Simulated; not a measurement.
# Sharvin conductance of InFe2O4 (R-3m)

Is InFe2O4 (R-3m) a good ballistic conductor along one low-index direction?

Main program and level: unnamed code; plane-wave DFT, PBEsol, PAW files, collinear spin; ballistic transport by layer matching (Landauer), zero bias.

In doubt: warnings of the run leave room for a lower electronic state, so energies may not be the lowest and differences between runs may mislead.

## Step 1: The structure

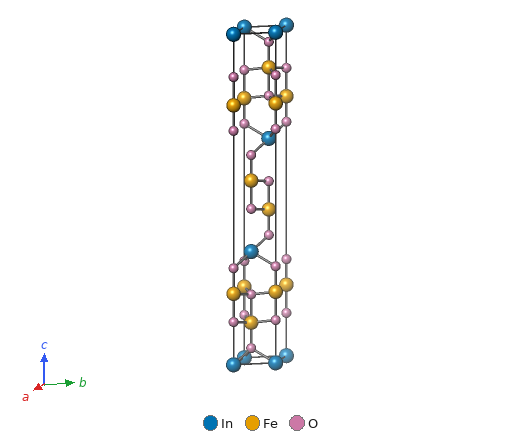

The cell as given, slightly off an axis (indium blue, iron orange, oxygen pink). This picture shows the conventional cell, with its axes. Bonds to atoms that aren't drawn are left out. Some periodic images of atoms are drawn too.

## Step 2: The bulk crystal

A single point of the primitive cell comes first: the pressure, the moment and the density of states show where the cell and the Fermi level stand.

The input, input.yaml:

```yaml
crystal:
  lattice:
    - [1.7012170301, 0.9821981103, 8.6922220726]
    - [-1.7012170301, 0.9821981103, 8.6922220726]
    - [0.0, -1.9643962206, 8.6922220726]
  atoms:
    - { symbol: In, position: [1.0, 0.0, 0.0] }
    - { symbol: Fe, position: [0.214931, 0.214931, 0.214931], spin: 3.0 }
    - { symbol: Fe, position: [0.785069, 0.785069, 0.785069], spin: 3.0 }
    - { symbol: O, position: [0.292167, 0.292167, 0.292167] }
    - { symbol: O, position: [0.707833, 0.707833, 0.707833] }
    - { symbol: O, position: [0.129405, 0.129405, 0.129405] }
    - { symbol: O, position: [0.870595, 0.870595, 0.870595] }
magnetization:
  spin_polarized: true
hamiltonian:
  xc: pbesol
scf:
  occupations: { method: fermi_dirac, width: 0.1 }
kpoints:
  mp_grid: { grid: [14, 14, 14] }
output:
  dos: { projected: false, e_range: [-8, 6], de: 0.05 }
  forces: true
  stress: true
```

On the command line:

```sh
$ dft run input.yaml --threads 2 --pin off --max-ram 4096MiB --backend cpu --events-out ev --progress --plain --runs-dir out
```

Numbers of over 12 decimals in the logs are rounded to 6 here.

Output:

```text
basis.fft_grid_basis auto: the FFT boxes are laid along the combinations [[1, 0, -1], [0, 1, -1], [0, 0, 1]] of the cell's own vectors, 3.402, 3.402 and 8.911 Å long. The dense box has 24×24×60 points. Along the cell's own vectors, as sized, it would have 60×60×60, 6.25 times as many. Of the 12 symmetry operations that the crystal satisfies within crystal.symmetry.tolerance (time reversal apart; of a slab, those that [...]
Engine: dft, aarch64-unknown-linux-gnu
Pseudopotentials: kind: paw
Pseudopotential: In, paw, valence charge 13, recommended cutoff 420 eV (normal), In.paw
Pseudopotential: Fe, paw, valence charge 16, recommended cutoff 420 eV (normal), Fe.paw
Pseudopotential: O, paw, valence charge 6, recommended cutoff 420 eV (normal), O.paw
Functional definition: PBEsol
  exchange = pbesol_x
  correlation = pbesol_c
Crystal: 7 atoms, lattice volume = 87.145 Å³
Basis set: ecut = 420 eV, 1709 PW (Γ), FFT grids on a1−a3, a2−a3, a3, exchange–correlation on 48×48×120 points (8 copies of the dense FFT grid, shifted against one another)
Bands: 45, of which v1, the nominal top of the filled ones, is band 35 counted from 1 (34 counted from 0)
Symmetry: 12 space group operations
Space group: R-3m (ITA 166), of the structure as read, at distance tolerance 4.4e-5 Å
Magnetic group: BNS 166.97 (UNI 1327), of the structure as read, at distance tolerance 4.4e-5 Å
k-points: 288 of 2744
Non-local potential: In, projectors of the file, l = 0: 2, l = 1: 2, l = 2: 2, l = 3: 2
Non-local potential: Fe, projectors of the file, l = 0: 3, l = 1: 2, l = 2: 3, l = 3: 1
Non-local potential: O, projectors of the file, l = 0: 2, l = 1: 2, l = 2: 1
PAW form: soft (Blöchl's): semilocal exchange-correlation on the pseudo side does not see the compensation charge
PAW frozen core: In, regenerated for the run's functional, and the local potential with it (the file was generated under x = pbe(κ = 0.804, μ = 0.219515), c = pbe(β = 0.066725))
PAW frozen core: Fe, regenerated for the run's functional, and the local potential with it (the file was generated under x = pbe(κ = 0.804, μ = 0.219515), c = pbe(β = 0.066725))
PAW frozen core: O, regenerated for the run's functional, and the local potential with it (the file was generated under x = pbe(κ = 0.804, μ = 0.219515), c = pbe(β = 0.066725))
PAW one-centre angular grid: In, 590 points (default); XC on 64 Gauss nodes
PAW one-centre angular grid: Fe, 590 points (default); XC on 64 Gauss nodes
PAW one-centre angular grid: O, 110 points (default); XC on 64 Gauss nodes
Initial density: superposition of atomic densities (chi_scale 0.1, normalization cell, long waves kept (reshape's long-wave potential 0.19 eV rms))
Starting moments: Σ|m| = 6 μB on 2 of 7 sites
Initial wavefunctions: pseudopotential atomic-orbital guess
Functional: x = pbesol(κ = 0.804, μ = 0.123457), c = pbesol(β = 0.046)
SCF iter   1: F=—  HF=-16664.959469 eV  |F-HF|=—  |Δ(HF+E_count)|=         —  Δρ=9.62e-2 (↑9.62e-2 ↓4.33e-2)  dr2=9.26e0  dr2_m=2.12e0  M=7.647 μB ∫|m|=7.647 μB  β_m=0.30  ethr=3.10e-3  ⟨swp⟩=5.7  Hψ=86319  notcnv=0  defer=468
Mixer restart at iter 1: flushing history
preconditioner: auto → Kerker (q_TF=auto, 2.624 Å⁻¹)  [metal: Δε(μ)=0.000 eV  Ē_g=11.938 eV  σ=0.100 eV  W_gap=0.00  n_scr=30 (ndim 8)  ℏωp=29.0 eV  f_vac=0.002  D(μ)=8.39/eV (n_scr^D=100)]
spin=Collinear: Kerker preconditioning applied to the charge; magnetization (m = ρ↑ − ρ↓) channel mixes plain (no charge-response kernel on spin).
SCF iter   2: F=—  HF=-16665.361687 eV  |F-HF|=—  |Δ(HF+E_count)|=   4.02e-1  Δρ=7.23e-2 (↑7.23e-2 ↓5.46e-2)  dr2=1.91e0  dr2_m=2.89e0  M=8.738 μB ∫|m|=8.739 μB  β_m=0.55  ethr=3.10e-3  ⟨swp⟩=2.5  Hψ=50903  notcnv=0  defer=889
SCF iter   3: F=—  HF=-16665.162116 eV  |F-HF|=—  |Δ(HF+E_count)|=   2.00e-1  Δρ=3.10e-2 (↑3.10e-2 ↓2.70e-2)  dr2=6.53e-1  dr2_m=5.65e-1  M=8.909 μB ∫|m|=8.910 μB  β_m=0.75  ethr=2.77e-3  ⟨swp⟩=2.0  Hψ=35999  notcnv=0  defer=852
SCF iter   4: F=—  HF=-16665.079270 eV  |F-HF|=—  |Δ(HF+E_count)|=   8.28e-2  Δρ=4.14e-3 (↑4.14e-3 ↓3.57e-3)  dr2=1.37e-1  dr2_m=1.53e-3  M=8.989 μB ∫|m|=8.997 μB  β_m=0.88  ethr=9.47e-4  ⟨swp⟩=2.5  Hψ=46474  notcnv=0  defer=846
SCF iter   5: F=—  HF=-16665.070361 eV  |F-HF|=—  |Δ(HF+E_count)|=         —  Δρ=2.60e-3 (↑2.28e-3 ↓2.60e-3)  dr2=4.76e-2  dr2_m=1.73e-4  M=8.992 μB ∫|m|=9.001 μB  β_m=0.88  ethr=1.99e-4  ⟨swp⟩=1.7  Hψ=32142  notcnv=0  defer=805
Mixer restart at iter 5: flushing history
SCF iter   6: F=—  HF=-16665.072902 eV  |F-HF|=—  |Δ(HF+E_count)|=   2.54e-3  Δρ=1.18e-3 (↑1.18e-3 ↓1.10e-3)  dr2=2.43e-2  dr2_m=1.03e-4  M=8.991 μB ∫|m|=9.000 μB  β_m=0.94  ethr=6.90e-5  ⟨swp⟩=2.2  Hψ=37841  notcnv=0  defer=796
SCF iter   7: F=—  HF=-16665.072410 eV  |F-HF|=—  |Δ(HF+E_count)|=   4.92e-4  Δρ=1.33e-3 (↑1.33e-3 ↓1.17e-3)  dr2=8.91e-3  dr2_m=4.52e-5  M=8.993 μB ∫|m|=9.001 μB  β_m=0.82  ethr=3.53e-5  ⟨swp⟩=2.0  Hψ=32574  notcnv=0  defer=796
SCF iter   8: F=—  HF=-16665.071050 eV  |F-HF|=—  |Δ(HF+E_count)|=   1.36e-3  Δρ=7.10e-4 (↑7.10e-4 ↓4.86e-4)  dr2=3.09e-3  dr2_m=1.64e-5  M=8.992 μB ∫|m|=9.000 μB  β_m=0.71  ethr=1.29e-5  ⟨swp⟩=2.0  Hψ=47922  notcnv=0  defer=795
SCF iter   9: F=—  HF=-16665.070357 eV  |F-HF|=—  |Δ(HF+E_count)|=   6.93e-4  Δρ=2.98e-4 (↑2.08e-4 ↓2.98e-4)  dr2=5.80e-4  dr2_m=9.64e-6  M=8.993 μB ∫|m|=9.001 μB  β_m=0.86  ethr=4.47e-6  ⟨swp⟩=2.3  Hψ=35603  notcnv=0  defer=794
SCF iter  10: F=—  HF=-16665.070397 eV  |F-HF|=—  |Δ(HF+E_count)|=   4.01e-5  Δρ=1.22e-4 (↑1.07e-4 ↓1.22e-4)  dr2=8.80e-5  dr2_m=1.04e-6  M=8.994 μB ∫|m|=9.001 μB  β_m=0.93  ethr=8.40e-7  ⟨swp⟩=2.0  Hψ=33998  notcnv=0  defer=794
SCF iter  11: F=—  HF=-16665.070322 eV  |F-HF|=—  |Δ(HF+E_count)|=   7.49e-5  Δρ=1.25e-4 (↑6.20e-5 ↓1.25e-4)  dr2=2.31e-5  dr2_m=1.87e-6  M=8.994 μB ∫|m|=9.001 μB  β_m=0.96  ethr=1.28e-7  ⟨swp⟩=2.0  Hψ=36401  notcnv=0  defer=792
SCF iter  12: F=—  HF=-16665.070325 eV  |F-HF|=—  |Δ(HF+E_count)|=   3.16e-6  Δρ=4.06e-5 (↑1.98e-5 ↓4.06e-5)  dr2=3.26e-6  dr2_m=2.20e-7  M=8.994 μB ∫|m|=9.001 μB  β_m=0.98  ethr=3.34e-8  ⟨swp⟩=2.2  Hψ=36027  notcnv=0  defer=792
SCF iter  13: F=—  HF=-16665.070326 eV  |F-HF|=—  |Δ(HF+E_count)|=   1.07e-6  Δρ=1.53e-5 (↑1.16e-5 ↓1.53e-5)  dr2=4.97e-7  dr2_m=1.24e-8  M=8.994 μB ∫|m|=9.001 μB  β_m=0.99  ethr=4.72e-9  ⟨swp⟩=2.0  Hψ=40824  notcnv=0  defer=792
SCF iter  14: F=—  HF=-16665.070327 eV  |F-HF|=—  |Δ(HF+E_count)|=   1.80e-7  Δρ=6.67e-6 (↑4.31e-6 ↓6.67e-6)  dr2=9.80e-8  dr2_m=4.09e-9  M=8.994 μB ∫|m|=9.001 μB  β_m=1.00  ethr=7.20e-10  ⟨swp⟩=2.0  Hψ=35605  notcnv=0  defer=792
SCF iter  15: F=-16665.070327 eV  HF=-16665.070327 eV  |F-HF|=1.23e-8  |Δ(HF+E_count)|=   2.92e-8  Δρ=2.84e-6 (↑1.89e-6 ↓2.84e-6)  dr2=2.21e-8  dr2_m=3.28e-10  M=8.994 μB ∫|m|=9.001 μB  ethr=1.42e-10  ⟨swp⟩=8.3  Hψ=100161  notcnv=0
SCF 1 converged in 15 iterations: F = -16665.070327 eV  dr2 = 2.21e-8
  greatest PAW one-centre occupation: 1.004 electrons in one spin orbital (limit 2), on the Fe atom at site 2 (counted from 0), in its partial waves of l = 1
the search or the solves at the SCF's close seem to have found levels that the self-consistency loop had missed (the run counts 1). By its estimate they hold under 1e-12 electrons; where the run keeps them, the occupations were computed again with them
WARN: an SCF from antiferromagnetic starting moments (0.00, -3.82, 3.82, 0.00, 0.00, 0.00, 0.00 Bohr magnetons, atom by atom) was not made, by what the run has read of turns of its moments that order reads lower: the deck asks for what bars it, or types moments that do (magnetization.spin_polarized, in the input reference, names some of the keys), or the run goes by scf.lower_state_search: light, the default, which as a rule tries one only behind a close that has lost an order of both signs, or on which an open d or half-filled 4f shell of a PAW file has lost a moment that was set nearer to Hund's than to what is left; [rest of the remark cut]
SCF converged after 15 iterations
Magnetization: 8.9938 μB (38.9969 up, 30.0031 down)
Absolute magnetization: 9.0014 μB (∫|ρ↑−ρ↓|, with the PAW one-centre terms)
Spin contamination: 0.0232 ħ² per cell (⟨S²⟩ above its minimum at these occupations)
Per-site moments (μB) at R_I (Å): [(0.010899, 0.923412), (3.529458, 0.818911), (3.529458, 0.818911), (0.117142, 0.830799), (0.117142, 0.830799), (0.373467, 0.818911), (0.373467, 0.818911)]
Free energy (F): -16665.070327 eV
Harris-Foulkes:  -16665.070327 eV  (|F-HF|=1.23e-8)
Internal energy: -16664.940444 eV  (E = F + TS)
E sigma→0 (E₀):  -16665.005385 eV
Entropy (-TS):   -0.129882 eV (-18.555 meV/atom)
Fermi energy:    10.277092 eV
--- Per-component energies (eV) ---
  E_band       = -727.875775
  E_kinetic    = 1612.645110
  E_local      = -8241.947130  (includes V_loc(G=0)·N_el)
  E_nonlocal   = 1025.056804
  E_hartree    = 3345.303099
  E_xc         = -727.111112
  E_vxc        = -761.243486  (∫ρ·V_xc dr)
  E_paw        = -7373.264723  (= ΣΔE_a)
  E_vpaw       = -1052.997925  (= ΣTr[D̂ρ^β])
  E_aug_tail   = 0.011554  (compensation charges beyond the density's cutoff)
  E_ewald      = -6306.369504
  E_core_change = 0.735457  (= ΣΔE_core)
  E_smearing   = -0.129882  (= −TS)
  E_closure    = 0.000000  (closes the sum)
  Σ components = -16665.070327   (vs F -16665.070327, Δ=0.00e0)
--- Forces (eV/Å), atoms counted from 1 ---
  atom   1  In    -0.00000000    -0.00000000    -0.00000000
  atom   2  Fe     0.00000000     0.00000000    -0.24293697
  atom   3  Fe    -0.00000000    -0.00000000     0.24293697
  atom   4  O      0.00000000    -0.00000000    -0.03075584
  atom   5  O     -0.00000000     0.00000000     0.03075584
  atom   6  O     -0.00000000     0.00000000    -0.35719399
  atom   7  O      0.00000000    -0.00000000     0.35719399
  max |Σ_I F_I| component: 1.67e-16 eV/Å
--- Stress (GPa, compression-positive) ---
       -7.496848       0.000000       0.000000
        0.000000      -7.496848       0.000000
        0.000000       0.000000      -7.413257
  P = ⅓ Tr σ = -7.4690 GPa (-74.690 kbar)
--- Band table (eV; the first three rows and the last of 576) ---
  k-point 0 ↑: bands = [... 31 lower, 7.6642, 7.6642, 8.2467, 8.3669, 9.7408, 9.7408, 9.9847, 9.9847, ... 6 higher]
  k-point 1 ↑: bands = [... 31 lower, 7.5695, 7.6783, 8.3152, 8.4151, 9.6476, 9.6664, 9.7530, 9.9141, ... 6 higher]
  k-point 2 ↑: bands = [... 31 lower, 7.3555, 7.6974, 8.2961, 8.5255, 9.3992, 9.4617, 9.5620, 9.7104, ... 6 higher]
  k-point 287 ↓: bands = [... 31 lower, 10.7259, 10.7259, 10.7746, 11.4499, 11.4945, 12.7811, 12.7811, 12.8953, ... 6 higher]
```

The job ended after 1.8 min (2 threads of Arm Neoverse V1, shared host; peak memory 1.5 GiB; 3.5 min of CPU time).

Numbers from this step:

| Quantity | Value |
| --- | --- |
| free energy | -16665.0703 eV |
| energy at zero smearing | -16665.0054 eV |
| Fermi energy | 10.28 eV |
| magnetization | 8.994 μB |
| absolute magnetization | 9.001 μB |
| site moments | 0.01090, 3.529, 3.529, 0.1171, 0.1171, 0.3735, 0.3735 μB |
| pressure | -7.469 GPa |

The density of states has structure finer than the step of the table below, so its rows give means over 0.5 eV, whole bins alone (the curve runs from -8 to 0.7 eV). Peaks (eV: height): total -6.10: 9.06, -5.15: 8.45, -4.90: 9.18, -4.40: 9.72, -4.05: 8.87, -2.80: 9.62, 0.45: 12.0; up -6.55: 4.88, -6.10: 7.63, -4.30: 4.77, -3.30: 5.97, -3.10: 5.65, -2.80: 5.59, -2.40: 5.33; down -5.80: 4.66, -5.15: 5.32, -4.90: 5.86, -4.40: 5.64, -3.80: 4.56, 0.10: 6.61, 0.45: 11.9.

Cut short of the highest computed levels, where the bands run out. The density of states by energy, zero at the Fermi level; means over each step; values in states/eV a cell:

```
energy (eV)  total      up   down
       -7.5  0.851   0.851      0
       -7.0   4.29    3.08   1.21
       -6.5   4.64    3.45   1.20
       -6.0   6.64    4.39   2.25
       -5.5   5.32    2.63   2.69
       -5.0   6.10    2.43   3.67
       -4.5   6.37    3.33   3.05
       -4.0   6.95    3.52   3.43
       -3.5   6.08    3.24   2.84
       -3.0   7.35    4.67   2.68
       -2.5   5.13    4.13  0.994
       -2.0   2.27    2.27      0
       -1.5   1.86    1.86      0
       -1.0   1.84    1.84      0
       -0.5   2.76    2.30  0.461
        0.0   3.76  0.0144   3.75
```

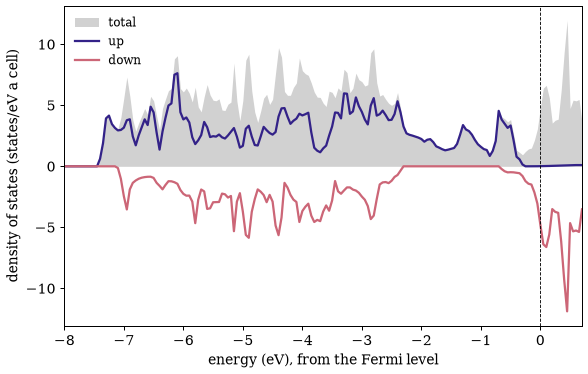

Density of states against energy. Down spins are drawn negative.

The pressure of -7.5 GPa shows that this functional would shrink the cell, by an amount that the stiffness sets; the lattice is kept as given.

(Continued in part 2 of 2.)

[Logs are printed without paths, hosts, clocks, repeated set-up lines and the standing remarks that a program may print on its own settings, such as how far it seeks lower states.]

[Hosts, paths, dates, database ids (printed as entryN), source tags and the programs' standing remarks are cut or masked in the printed files.]
